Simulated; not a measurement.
# How the atoms sit in CuTe

CuTe in the orthorhombic space group Pmmn, with a = 3.253 Å, b = 4.036 Å and c = 7.803 Å. Cell and atoms were relaxed with PBE.

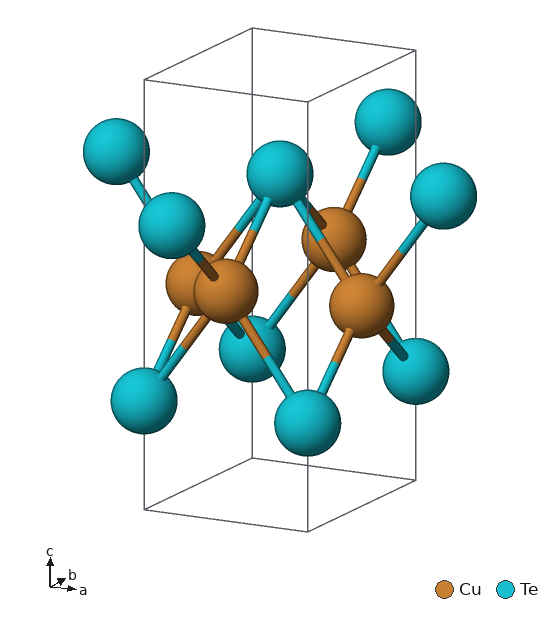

The frame is the conventional cell. Atoms beyond the cell are drawn where they complete the neighbours of those inside.

## Read from the plot

1. How many Te atoms surround each Cu, and how far away?
2. And seen from Te: to which atoms is it bound?
3. Which formula do these two numbers give?

## Answers

1. Four Te, 2.61–2.73 Å away.
2. To four Cu.
3. Each Cu has 4 bonds to Te and each Te has 4 to Cu, so there is 4/4 = 1 Te for each Cu: CuTe.

Cost of the run (cell relaxation, PBE, CuTe, 4 atoms, k-mesh 12×8×6, cutoff 420 eV): 66 s of wall time on 4 threads of Intel Xeon 6975P-C (Granite Rapids), shared host.
